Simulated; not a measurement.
# BeMg− (doublet): one geometry, many settings at distance Be1–Mg2 = 2.713 Å

Aim: run BeMg− (doublet) at one geometry under a spread of methods and options, and see what each costs and gives.

Program: an electronic-structure code, Gaussian basis. Level of theory: the settings change from run to run. These are calculated values, not measurements.

22 further runs of the same task are left out: 2 for a known fault of the program, 19 that didn't finish, 1 set aside as unsound or not needed.

### 1 The geometry

The geometry derives from a PBE0/def2-TZVPD stationary point (not a proven minimum). One bond is set to the value named and the two fragments are kept rigid.

2 atoms, charge -1, spin multiplicity 2.

Atoms are counted from 1 here; the program's logs count them from 0.

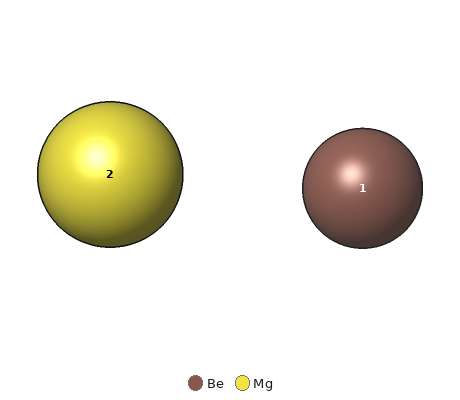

The structure; beryllium brown, magnesium yellow; atoms are numbered from 1 in the order of the file.

As a file:

```xyz
2
BeMg
Be    0.0000    0.0000    0.0000
Mg    0.0000    0.0000    2.7131
```

### 2 CCSD(T)/aug-cc-pVDZ

Input file in.yaml:

```yaml
crystal:
  periodic: [false, false, false]
  atoms:
    - {symbol: Be, position_ang: [0.000000, 0.000000, 0.000000]}
    - {symbol: Mg, position_ang: [0.000000, 0.000000, 2.713100]}
basis:
  gaussian: {orbitals: aug-cc-pVDZ}
total_charge: -1
magnetization: {spin_polarized: true, initial_magnetization: 1}
hamiltonian: {xc: {name: B3LYP}}
correlation: {method: ccsd_t, electrons: outside_noble_gas}
scf: {lower_state_search: light}
```

Run with:

```sh
$ dft run in.yaml --threads 1 --pin off --events-out ev --progress --plain --max-ram 2393MiB
```

Output (excerpt; [...] marks lines left out):

```text
Functional definition: B3LYP
  name "B3LYP"
  cite "Stephens, Devlin, Chabalowski & Frisch, J. Phys. Chem. 98, 11623 (1994) doi:10.1021/j100096a001"
  cite "Becke, Phys. Rev. A 38, 3098 (1988) doi:10.1103/PhysRevA.38.3098"
  cite "Lee, Yang & Parr, Phys. Rev. B 37, 785 (1988) doi:10.1103/PhysRevB.37.785"
  cite "Vosko, Wilk & Nusair, Can. J. Phys. 58, 1200 (1980) doi:10.1139/p80-159"
[...]
473 factors; integrals over basis functions are off by at most 6.2e-4 eV
[...]
mean field -5844.41219877 eV, -214.7781868199 hartree, gradient 3.6e-6 eV, S^2 0.753883; 4 other end points of the search recorded, 0 dependent functions left out
6 core orbitals not correlated: weight in the atoms' cores, before any rotation towards them, 1.000 or more for the frozen orbitals, at most 0.000 for the correlated occupied ones
reference -5827.54199685 eV, -214.1582183344 hartree; 3, 2 occupied and 41, 42 virtual orbitals, 473 factors
second order -1.98827997 eV of doubles, -0.09577189 eV of singles
cycle   1  -2.43660052 eV  change   -3.6e-1 eV  update   1.0e-1
[...]
cycle  15  -2.69397518 eV  change    3.1e-6 eV  update   5.3e-6
perturbative correction -0.16975357 eV, -0.0062383285 hartree
Total energy: -5830.40572559 eV, -214.2634584246 hartree
```

Wall time 19 s (1 thread of Arm Neoverse V1, shared host).

From the report: ⟨S²⟩ of the determinant 0.754 (pure doublet: 0.75); correlation -2.8637 eV; T1 0.025; largest double amplitude 0.09. The orbitals are Kohn-Sham ones, so correlation energy and T1 don't compare with those on Hartree-Fock orbitals.

### 3 BCCD on UHF/def2-SVPD

Input file in.yaml:

```yaml
crystal:
  periodic: [false, false, false]
  atoms:
    - {symbol: Be, position_ang: [0.000000, 0.000000, 0.000000]}
    - {symbol: Mg, position_ang: [0.000000, 0.000000, 2.713100]}
basis:
  gaussian: {orbitals: def2-SVPD, point_charges: [{charge: -1.00, position_ang: [4.006, -0.807, 0.369]}]}
total_charge: -1
magnetization: {spin_polarized: true, initial_magnetization: 1}
correlation: {method: bccd, electrons: valence, diis_vectors: 12}
output: {forces: true}
```

Launched as before.

Output (excerpt; [...] marks lines left out):

```text
Functional definition: HF
  name "HF"
  cite "Fock, Z. Phys. 61, 126 (1930) doi:10.1007/BF01340294"
  parent pbe
[...]
309 factors; integrals over basis functions are off by at most 1.8e-4 eV
[...]
mean field -5823.04451334 eV, -213.9929388638 hartree, gradient 1.6e-6 eV, S^2 1.314667; 26 other end points of the search recorded, 0 dependent functions left out
determinant -5823.04451334 eV, -213.9929388638 hartree, with singles and doubles -5825.13688966 eV, -214.0698322755 hartree
determinant -5822.97841542 eV, -213.9905098101 hartree, with singles and doubles -5825.14955011 eV, -214.0702975382 hartree
determinant -5822.97260548 eV, -213.9902962987 hartree, with singles and doubles -5825.08679441 eV, -214.0679913089 hartree
determinant -5822.94114203 eV, -213.9891400385 hartree, with singles and doubles -5825.10069828 eV, -214.0685022667 hartree
[...]
determinant -5822.50443355 eV, -213.9730912977 hartree, with singles and doubles -5824.77490034 eV, -214.0565294132 hartree
determinant -5822.30233927 eV, -213.9656644699 hartree, with singles and doubles -5824.83125440 eV, -214.0586003868 hartree
1 core orbitals not correlated: weight in the atoms' cores, before any rotation towards them, 1.000 or more for the frozen orbitals, at most 0.000 for the correlated occupied ones
reference -5822.66997726 eV, -213.9791749167 hartree; 8, 7 occupied and 24, 25 virtual orbitals, 309 factors
second order -1.74260584 eV of doubles, -0.00000000 eV of singles
cycle   1  -2.51426582 eV  change   -2.4e-3 eV  update   1.5e-2
[...]
cycle  18  -2.50416412 eV  change   -1.5e-7 eV  update   1.5e-6
[...]
Total energy: -5825.17414138 eV, -214.0712012508 hartree
Atom 0 at     0.000000     0.000000     0.000000 Å, force    -0.064485     0.012990    -0.258273 eV/Å
Atom 1 at     0.000000     0.000000     2.713100 Å, force    -0.134263     0.027047     0.330897 eV/Å
Dipole moment:     0.663986    -0.133759    -0.216468 e Å
```

It took 13 s on 1 thread of Arm Neoverse V1, shared host.

From the report: ⟨S²⟩ of the determinant 0.805 (pure doublet: 0.75); correlation -2.5042 eV; largest double amplitude 0.11.

### 4 CCSD on UHF/aug-cc-pVDZ

Input file in.yaml:

```yaml
crystal:
  periodic: [false, false, false]
  atoms:
    - {symbol: Be, position_ang: [0.000000, 0.000000, 0.000000]}
    - {symbol: Mg, position_ang: [0.000000, 0.000000, 2.713100]}
basis:
  gaussian: {orbitals: aug-cc-pVDZ}
total_charge: -1
magnetization: {spin_polarized: true, initial_magnetization: 1}
correlation: {method: ccsd, electrons: valence}
scf: {lower_state_search: full}
```

Launched as before.

Output (excerpt; [...] marks lines left out):

```text
Functional definition: HF
  name "HF"
  cite "Fock, Z. Phys. 61, 126 (1930) doi:10.1007/BF01340294"
  parent pbe
[...]
473 factors; integrals over basis functions are off by at most 6.2e-4 eV
[...]
mean field -5827.97798473 eV, -214.1742405933 hartree, gradient 1.8e-6 eV, S^2 1.347657; 35 other end points of the search recorded, 0 dependent functions left out
determinant -5827.97798473 eV, -214.1742405933 hartree, with singles and doubles -5830.39640663 eV, -214.2631159592 hartree
determinant -5827.96293075 eV, -214.1736873698 hartree, with singles and doubles -5830.39221834 eV, -214.2629620421 hartree
determinant -5827.92125649 eV, -214.1721558690 hartree, with singles and doubles -5830.35853057 eV, -214.2617240395 hartree
determinant -5827.86341121 eV, -214.1700300942 hartree, with singles and doubles -5830.40088289 eV, -214.2632804584 hartree
[...]
determinant -5827.96293075 eV, -214.1736873698 hartree, with singles and doubles -5830.39550834 eV, -214.2630829475 hartree
determinant -5827.92125649 eV, -214.1721558690 hartree, with singles and doubles -5830.37279999 eV, -214.2622484309 hartree
determinant -5827.86341121 eV, -214.1700300942 hartree, with singles and doubles -5830.40023496 eV, -214.2632566475 hartree
determinant -5827.85496826 eV, -214.1697198216 hartree, with singles and doubles -5830.41217651 eV, -214.2636954913 hartree
determinant -5827.72880226 eV, -214.1650833065 hartree, with singles and doubles -5830.44512863 eV, -214.2649064594 hartree
1 core orbitals not correlated: weight in the atoms' cores, before any rotation towards them, 1.000 or more for the frozen orbitals, at most 0.000 for the correlated occupied ones
reference -5827.72880226 eV, -214.1650833065 hartree; 8, 7 occupied and 41, 42 virtual orbitals, 473 factors
second order -1.99960541 eV of doubles, -0.00000000 eV of singles
cycle   1  -2.71632600 eV  change    3.7e-7 eV  update   8.9e-6
Total energy: -5830.44512826 eV, -214.2649064460 hartree
```

Run time: 31 s. Hardware: 1 thread of Arm Neoverse V1, shared host.

From the report: ⟨S²⟩ of the determinant 0.768 (pure doublet: 0.75); correlation -2.7163 eV; T1 0.023; largest double amplitude 0.09.

### 5 CCSDT(Q)/B on UHF/aug-cc-pVDZ

in.yaml, as its differences from that of step 4:

```diff
@@ -9,3 +9,3 @@
 magnetization: {spin_polarized: true, initial_magnetization: 1}
-correlation: {method: ccsd, electrons: valence}
-scf: {lower_state_search: full}
+correlation: {method: ccsdt_q_b, electrons: outside_noble_gas}
+scf: {lower_state_search: off}
```

Launched as before.

Output (excerpt; [...] marks lines left out):

```text
Functional definition: HF
  name "HF"
  cite "Fock, Z. Phys. 61, 126 (1930) doi:10.1007/BF01340294"
  parent pbe
[...]
842 factors; integrals over basis functions are off by at most 1.2e-7 eV
[...]
mean field -5827.97802492 eV, -214.1742420704 hartree, gradient 4.1e-6 eV, S^2 1.347680; 0 other end points of the search recorded, 0 dependent functions left out
6 core orbitals not correlated: weight in the atoms' cores, before any rotation towards them, 1.000 or more for the frozen orbitals, at most 0.000 for the correlated occupied ones
reference -5827.97802492 eV, -214.1742420704 hartree; 3, 2 occupied and 41, 42 virtual orbitals, 842 factors
second order -1.34281864 eV of doubles, -0.00000000 eV of singles
cycle   1  -1.73786438 eV  change   -4.0e-1 eV  update   1.1e-1
[...]
cycle  40  -2.52719539 eV  change   -2.5e-7 eV  update   6.0e-7
perturbative correction -0.03694271 eV, -0.0013576196 hartree
Total energy: -5830.54216302 eV, -214.2684724077 hartree
Checks for a lower state left out: stability, starts, cluster_reference, orbital_swaps, neighbouring_geometries, increment
```

It took 27 s on 1 thread of Arm Neoverse V1, shared host; peak memory 0.25 GiB.

From the report: ⟨S²⟩ of the determinant 1.348 (pure doublet: 0.75); correlation -2.5641 eV; T1 0.348; largest double amplitude 0.19. The determinant is far from a pure spin state, so its energy mixes those of several spin states (harmless only where they are near-degenerate, as at dissociation).

### 6 All runs side by side

Where basis and cores are those of an earlier FCI/aug-cc-pVDZ run (-5830.5275 eV), and the state is the same kind, the miss against it is given.

```
                                        level         correlated  functions  energy (eV)  from FCI (meV)  time
      CCSD(T)/aug-cc-pVDZ (on B3LYP orbitals)  outside noble gas         50   -5830.4057           121.8  19 s
BCCD on UHF/def2-SVPD (beside a point charge)            valence         33   -5825.1741                  13 s
                      CCSD on UHF/aug-cc-pVDZ            valence         50   -5830.4451                  31 s
                CCSDT(Q)/B on UHF/aug-cc-pVDZ  outside noble gas         50   -5830.5422           -14.6  27 s
```

### 7 What came out

| quantity | value |
| --- | --- |
| runs | 4 |
| quickest | BCCD on UHF/def2-SVPD (beside a point charge), 13 s |
| slowest | CCSD on UHF/aug-cc-pVDZ, 31 s |

Total energies in different bases, with other cores or another treatment of relativity can't be set against each other. CCSD on UHF/aug-cc-pVDZ took 2 times as long as BCCD on UHF/def2-SVPD (beside a point charge); the jobs differ in more than the method. Among the correlated runs with a miss given, it spans -15 to +122 meV. Cores frozen from Kohn-Sham orbitals shift the total energy.
